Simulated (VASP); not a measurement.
# Dynamics of InSe at finite temperature, part 4 of 6

What do the atoms of InSe do when heated? The start is a cell from a database of measured crystal structures.

VASP 6.6.1; LDA; plane waves and PAW (In, Se).

So far. Step 2 (Relax the host): The run ended after 20 ionic steps, 1.814 eV below its first step, once forces and stress met EDIFFG = -0.02. Step 3 (Relax the host again, on a new basis): The start already met the threshold, so nothing moved.

The database entry behind the starting cell differs from later determinations by our own check (c about 1.7 % long), so it need not match the best structure at ambient conditions.

### Step 4. Molecular dynamics, ensemble langevin, n steps 150 (continued)

Rows from the run:

```csv
time (fs),T (K),potential (meV/atom)
2.0,1184,0.0
22.0,995,27.6
42.0,753,77.1
62.0,931,89.8
82.0,943,90.4
102.0,907,94.3
122.0,971,105.4
142.0,863,117.3
160.0,780,139.5
180.0,970,158.2
200.0,1138,145.7
220.0,1115,135.3
240.0,1103,151.5
260.0,985,147.7
280.0,930,129.6
300.0,1216,112.5
```

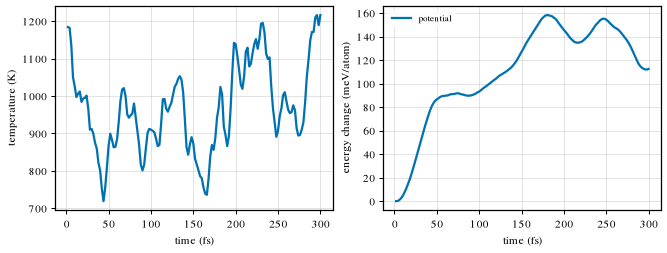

Temperature and energies against time.

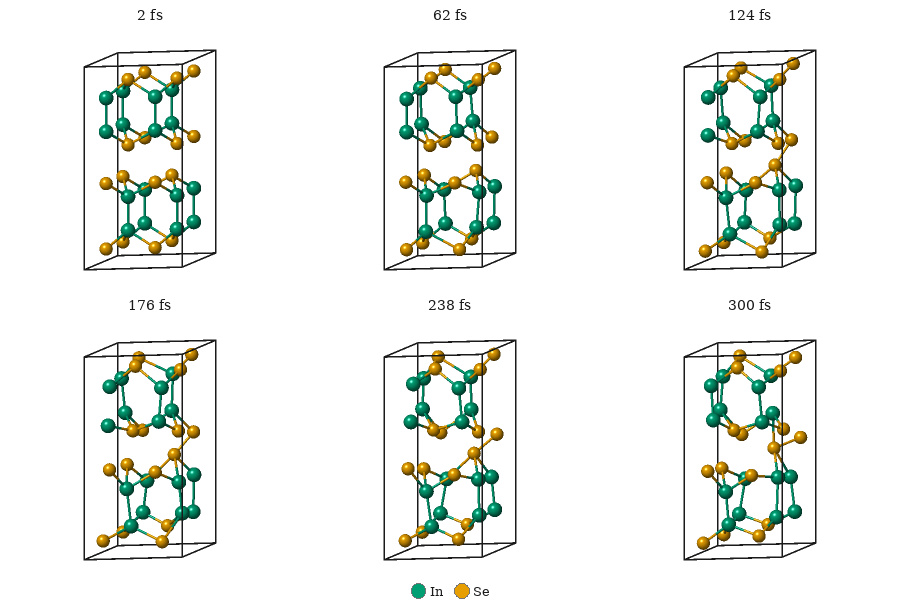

6 frames of the run.

Mean square displacement at the end: In 0.21 Å², Se 0.46 Å².

Positions (Å) and forces (eV/Å) at 300.0 fs:

```xyz
32
Lattice="7.972 0.000 0.000 -3.986 6.904 0.000 0.000 0.000 16.427" Properties=species:S:1:pos:R:3:forces:R:3 pbc="T T T"
In    1.935    1.135   14.049   -0.455    1.777   -0.502
In    0.103    4.559   14.025    0.032   -0.906   -0.946
In    5.682    1.470   13.841    0.106    0.674   -0.110
In    4.270    5.006   13.725   -0.108    0.904   -0.625
In   -0.346    2.215    5.496    0.641   -0.169   -0.316
In   -1.956    5.487    5.572   -0.135    0.142   -0.575
In    3.988    2.111    5.044   -0.333   -0.236    0.795
In    1.450    5.632    6.025    0.767   -0.188   -1.075
In    2.355    1.056   11.392   -0.209    0.416   -1.559
In   -0.082    4.646   10.958   -1.080   -1.103    1.154
In    5.967    1.761   11.122    0.984   -0.541    0.270
In    4.055    5.221   10.866    0.042    0.531    0.290
In    0.042    1.837    2.660   -0.359    0.399    0.185
In   -1.554    5.996    2.842   -0.334   -0.172    0.295
In    4.166    2.430    2.425    0.705    0.609   -0.024
In    2.252    5.804    2.937   -1.126    0.353    1.157
Se    1.946    1.036    6.604   -0.287    0.465   -0.147
Se   -0.321    4.667    8.094   -0.523   -0.889    1.366
Se    5.727    1.201    6.905   -0.139   -0.005    0.241
Se    3.945    4.277    6.471   -0.457    0.571    0.361
Se   -0.207    1.798   15.428    0.095    0.681   -0.048
Se   -1.418    6.101   15.358   -0.181   -1.324    1.401
Se    3.694    2.989   15.083    0.095   -1.182    0.557
Se    2.009    6.047   14.756    0.446   -0.614    0.191
Se    2.233    1.317    1.277   -0.884   -0.543   -0.334
Se    0.230    4.368    1.973    0.234   -0.319   -0.590
Se    5.633    0.792    1.051    0.534   -0.128    0.047
Se    4.241    5.025    1.649    0.848   -0.448   -0.715
Se    0.571    2.241    9.206    0.009   -1.050   -0.176
Se   -2.097    6.291    8.792   -0.409    1.369    0.623
Se    3.962    2.802   10.063   -0.517   -0.252   -0.658
Se    1.584    6.156    9.984    2.006    1.193   -0.514
```

Numbers from this step:

```yaml
electronic_cycles: 618
electrons: 144
mean_temperature_over_the_second_half: 999.8 K
mean_potential_energy_over_the_second_half: -3.685 eV/atom
```

The pair distribution g(r) has structure finer than the step of the table below, so its rows give means over 0.25 Å, whole bins alone (the curve runs from 0.0429 to 5.96 Å). Peaks (Å: height): In-In 2.700: 1.56, 3.814: 2.23, 4.329: 2.00, 4.757: 1.59; In-Se 2.614: 4.77; Se-Se 2.443: 1.07, 3.300: 1.71, 3.729: 2.59, 5.786: 0.809.

Second half of the stage. Table of pair distribution g(r) by r; means over each step:

| r (Å) | In-In | In-Se | Se-Se |
| --- | --- | --- | --- |
| 2.00 | 0 | 0 | 0 |
| 2.25 | 0.0114 | 0.105 | 0.0382 |
| 2.50 | 0.450 | 2.52 | 0.338 |
| 2.75 | 1.13 | 3.29 | 0.0888 |
| 3.00 | 0.627 | 1.06 | 0.382 |
| 3.25 | 0.243 | 0.310 | 1.31 |
| 3.50 | 0.846 | 0.180 | 1.61 |
| 3.75 | 1.89 | 0.323 | 2.51 |
| 4.00 | 1.71 | 0.500 | 2.07 |
| 4.25 | 1.88 | 0.803 | 1.84 |
| 4.50 | 1.46 | 1.10 | 0.940 |
| 4.75 | 1.44 | 1.31 | 0.547 |
| 5.00 | 1.12 | 1.02 | 0.381 |
| 5.25 | 0.636 | 1.13 | 0.409 |
| 5.50 | 0.603 | 1.07 | 0.544 |
| 5.75 | 0.513 | 1.56 | 0.692 |

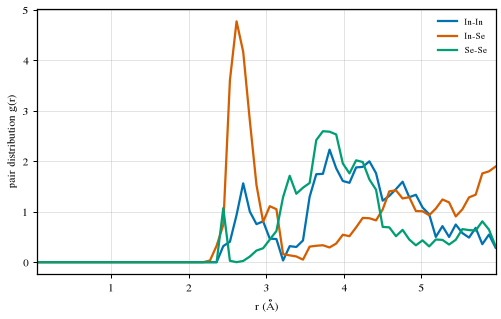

Pair distribution g(r) against r.

Beyond half the shortest lattice vector, 4.0 Å, g(r) counts periodic images.

From every step, with the plain mean of all displacements taken off; figures from the saved frames alone differ a little. Table of mean square displacement by time:

```
time (fs)  In (Å²)  Se (Å²)
       25   0.0100   0.0222
       50   0.0337   0.0595
       75   0.0597   0.0922
      100   0.0747    0.131
      125   0.0936    0.169
      150    0.116    0.205
      175    0.133    0.250
      200    0.138    0.290
      225    0.168    0.301
      250    0.205    0.318
      275    0.215    0.372
```

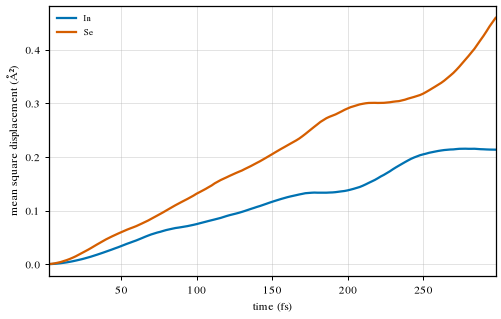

Mean square displacement against time.

Wall times in the study that this comes from, which may hold more runs than are used here (VASP, LDA, InSe), all on 4 MPI ranks of Intel Xeon Platinum 8259CL at 2.50GHz (Skylake/Cascade Lake), shared host:

| run | atoms | k-mesh | cutoff | wall time |
| --- | --- | --- | --- | --- |
| cell relaxation | 8 | 5×5×2 | 350 eV | 5.7 min |
| cell relaxation | 8 | 6×6×2 | 350 eV | 32 s |
| dynamics of 150 steps | 32 | 1×1×1 | 220 eV | 18 min |
| dynamics of 200 steps | 32 | 1×1×1 | 220 eV | 14 min |

(Part 4 of 6 ends here.)

[Lines on the potential files, build, host, timing and source positions are cut from VASP's logs without a mark.]

[Logs are printed without paths, hosts, clocks, repeated set-up lines and the standing remarks that a program may print on its own settings, such as how far it seeks lower states.]

[Hosts, paths, dates, database ids (printed as entryN), source tags and the programs' standing remarks are cut or masked in the printed files.]

[Runs that stopped without an error message from VASP are left out.]
